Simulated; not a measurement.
# F₂H₅NOSi₂: a spread of methods and bases, part 2 of 2

Gaussian basis; the settings change from run to run.

### Step 9. r2SCAN50/def2-SVPD

Options: D4 dispersion.

in.yaml

```yaml
crystal:
  periodic: [false, false, false]
  atoms:
    - {symbol: O, position_ang: [-0.870482, -2.359448, 0.183106]}
    - {symbol: Si, position_ang: [-0.732687, -0.857576, 0.828836]}
    - {symbol: N, position_ang: [0.639915, 0.015872, 0.241113]}
    - {symbol: Si, position_ang: [0.681059, 1.418697, -0.707298]}
    - {symbol: F, position_ang: [1.589935, 1.199704, -1.991420]}
    - {symbol: F, position_ang: [1.367404, 2.625647, 0.061272]}
    - {symbol: H, position_ang: [-0.973971, -2.436689, -0.766520]}
    - {symbol: H, position_ang: [-0.602598, -1.109005, 2.278720]}
    - {symbol: H, position_ang: [-1.900944, -0.001536, 0.503980]}
    - {symbol: H, position_ang: [1.540601, -0.363120, 0.509019]}
    - {symbol: H, position_ang: [-0.672731, 1.810254, -1.120307]}
basis:
  gaussian: {orbitals: def2-SVPD}
hamiltonian: {xc: {name: r2SCAN50}, dispersion: d4}
output: {forces: true}
```

Run with:

```sh
> dft run in.yaml --threads 4 --pin off --events-out ev --progress --plain --max-ram 10444MiB
```

Output:

```text
Functional definition: r2SCAN50
  name "r2SCAN50"
  cite "Bursch, Neugebauer, Ehlert & Grimme, J. Chem. Phys. 156, 134105 (2022) doi:10.1063/5.0086040"
  cite "Furness, Kaplan, Ning, Perdew & Sun, J. Phys. Chem. Lett. 11, 8208 (2020) doi:10.1021/acs.jpclett.0c02405"
  cite "Furness, Kaplan, Ning, Perdew & Sun, J. Phys. Chem. Lett. 11, 9248 (2020) doi:10.1021/acs.jpclett.0c03077"
  parent r2scan
  parameter a = 0.5
  parameter k0 = 0.174
  parameter k1 = 0.065
  parameter a1 = 4.9479
  exchange = (1 - a)*r2scan_x(k0 = k0, k1 = k1, a1 = a1) + a*exact_x
  correlation = r2scan_c
1712 factors; integrals over basis functions are off by at most 1.1e-3 eV
mean field evaluation 1: about -24787.2521 eV, gradient 6.4e1 eV
mean field evaluation 2: about -24786.5283 eV, gradient 6.7e1 eV
mean field evaluation 4: about -24794.1908 eV, gradient 2.3e0 eV
mean field evaluation 8: about -24794.2726 eV, gradient 1.3e-1 eV
mean field evaluation 16: about -24794.2726 eV, gradient 5.6e-5 eV
mean field -24794.27264667 eV, -911.1727136035 hartree, gradient 2.4e-5 eV, S^2 0.000000; 0 other end points of the search recorded, 0 dependent functions left out
the calculation of the forces begins
reference -24794.27265820 eV, -911.1727140273 hartree; 33, 33 occupied and 144, 144 virtual orbitals, 1712 factors
Total energy: -24794.35516289 eV, -911.1757460188 hartree
Atom 0 at    -0.870482    -2.359448     0.183106 Å, force    -0.091805    -0.254549    -0.740513 eV/Å
Atom 1 at    -0.732687    -0.857576     0.828836 Å, force    -0.110380     0.337769     0.382464 eV/Å
Atom 2 at     0.639915     0.015872     0.241113 Å, force     0.299186    -0.053534     0.002556 eV/Å
Atom 3 at     0.681059     1.418697    -0.707298 Å, force    -0.876483    -0.428911     0.198524 eV/Å
Atom 4 at     1.589935     1.199704    -1.991420 Å, force     0.388612    -0.052132    -0.481100 eV/Å
Atom 5 at     1.367404     2.625647     0.061272 Å, force     0.309208     0.474685     0.271599 eV/Å
Atom 6 at    -0.973971    -2.436689    -0.766520 Å, force     0.057896    -0.049242     0.506957 eV/Å
Atom 7 at    -0.602598    -1.109005     2.278720 Å, force    -0.011462     0.035119    -0.105215 eV/Å
Atom 8 at    -1.900944    -0.001536     0.503980 Å, force     0.080731    -0.088827     0.008878 eV/Å
Atom 9 at     1.540601    -0.363120     0.509019 Å, force    -0.190170     0.089039    -0.067772 eV/Å
Atom 10 at    -0.672731     1.810254    -1.120307 Å, force     0.144666    -0.009417     0.023621 eV/Å
Dipole moment:    -0.187237    -0.211753    -0.051926 e Å
```

It took 2.4 s on 4 threads of AMD EPYC 9R45, shared host; peak memory 0.59 GiB.

Largest force 0.996 eV/Å, dipole 1.38 D.

### Step 10. r2SCANh/6-31++G**

This run has atoms shaken by 0.15 Å, a point charge of 1.00 e beside it.

in.yaml

```yaml
crystal:
  periodic: [false, false, false]
  atoms:
    - {symbol: O, position_ang: [-0.687041, -2.125347, 0.181727]}
    - {symbol: Si, position_ang: [-0.526613, -0.920406, 0.757516]}
    - {symbol: N, position_ang: [0.418823, -0.217450, 0.421824]}
    - {symbol: Si, position_ang: [0.922354, 1.205884, -0.578945]}
    - {symbol: F, position_ang: [1.739453, 1.335334, -1.965271]}
    - {symbol: F, position_ang: [1.398723, 2.743726, 0.150749]}
    - {symbol: H, position_ang: [-0.895676, -2.273219, -0.509775]}
    - {symbol: H, position_ang: [-0.551388, -1.140283, 2.238816]}
    - {symbol: H, position_ang: [-1.840417, -0.247227, 0.475029]}
    - {symbol: H, position_ang: [1.333025, -0.294766, 0.601256]}
    - {symbol: H, position_ang: [-0.608249, 1.801324, -1.153457]}
basis:
  gaussian: {orbitals: "6-31++G**", point_charges: [{charge: 1.00, position_ang: [5.096, 0.724, 0.065]}]}
hamiltonian: {xc: {name: r2SCANh}}
```

Launched as before.

Output:

```text
Functional definition: r2SCANh
  name "r2SCANh"
  cite "Bursch, Neugebauer, Ehlert & Grimme, J. Chem. Phys. 156, 134105 (2022) doi:10.1063/5.0086040"
  cite "Furness, Kaplan, Ning, Perdew & Sun, J. Phys. Chem. Lett. 11, 8208 (2020) doi:10.1021/acs.jpclett.0c02405"
  cite "Furness, Kaplan, Ning, Perdew & Sun, J. Phys. Chem. Lett. 11, 9248 (2020) doi:10.1021/acs.jpclett.0c03077"
  parent r2scan
  parameter a = 0.1
  parameter k0 = 0.174
  parameter k1 = 0.065
  parameter a1 = 4.9479
  exchange = (1 - a)*r2scan_x(k0 = k0, k1 = k1, a1 = a1) + a*exact_x
  correlation = r2scan_c
1438 factors; their error is unknown
mean field evaluation 1: about -24769.1231 eV, gradient 1.1e2 eV
mean field evaluation 2: about -24626.2474 eV, gradient 2.4e2 eV
mean field evaluation 4: about -24788.9572 eV, gradient 2.4e1 eV
mean field evaluation 8: about -24789.8224 eV, gradient 2.2e-1 eV
mean field evaluation 16: about -24789.8431 eV, gradient 2.1e-4 eV
mean field -24789.84314825 eV, -911.0099325389 hartree, gradient 3.3e-5 eV, S^2 0.000000; 0 other end points of the search recorded, 0 dependent functions left out
reference -24789.84318125 eV, -911.0099337519 hartree; 33, 33 occupied and 119, 119 virtual orbitals, 1438 factors
Total energy: -24789.84318125 eV, -911.0099337519 hartree
```

It took 1.8 s on 4 threads of AMD EPYC 9R45, shared host; peak memory 0.37 GiB.

### Step 11. All runs side by side

```csv
level,charge,multiplicity,geometry,functions,energy (eV),time
r2SCANh/ANO-RCC-VTZP,0,1,shaken,258,-24851.634,6 s
B97M-V/pcseg-2,0,1,relaxed,258,-24848.320,4.1 s
wB97X/def2-TZVP,0,1,relaxed,228,-24816.606,1.4 s
B3LYP/def2-SVP,0,1,shaken,117,-24797.772,0.6 s
B3LYP/def2-TZVPP,0,1,relaxed,278,-24820.191,1.5 s
CAM-B3LYP/def2-SVPD,0,1,scaled,177,-24825.721,1.2 s
r2SCAN50/def2-SVPD,0,1,relaxed,177,-24794.362,2.4 s
r2SCAN50/def2-SVPD,0,1,relaxed,177,-24794.355,2.4 s
r2SCANh/6-31++G**,0,1,"shaken, point charge",152,-24789.843,1.8 s
```

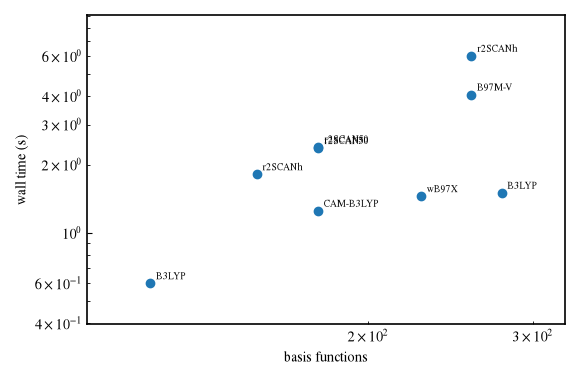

Wall time against the number of basis functions (shared host).

### Step 12. Summary of results

What follows sums up all 2 parts.

| quantity | value |
| --- | --- |
| runs | 9 |
| quickest | B3LYP/def2-SVP, 0.6 s |
| slowest | r2SCANh/ANO-RCC-VTZP, 6 s |
| spread of total energies, same state and geometry | 54.0 eV |
| dipole, same state and geometry | 1.27 to 1.38 D |

r2SCANh/ANO-RCC-VTZP took 10 times as long as B3LYP/def2-SVP. The jobs differ in tasks and options as well as level. Total energies at one charge and spin differ by 54 eV between levels, so only differences within one level mean anything. Some of these runs are scalar-relativistic and others not, which shifts the totals of all-electron atoms past neon by several eV an atom and more; core potentials, where a basis has them, take the core out of the total altogether. At the PBE0-D4/def2-TZVP geometry and in the same state, the sound runs without point charges leave forces up to 1.01 eV/Å (r2SCAN50/def2-SVPD), against 9.3 eV/Å where the atoms were moved. At that geometry and state the dipole changes by 9 % between the lowest and highest value.
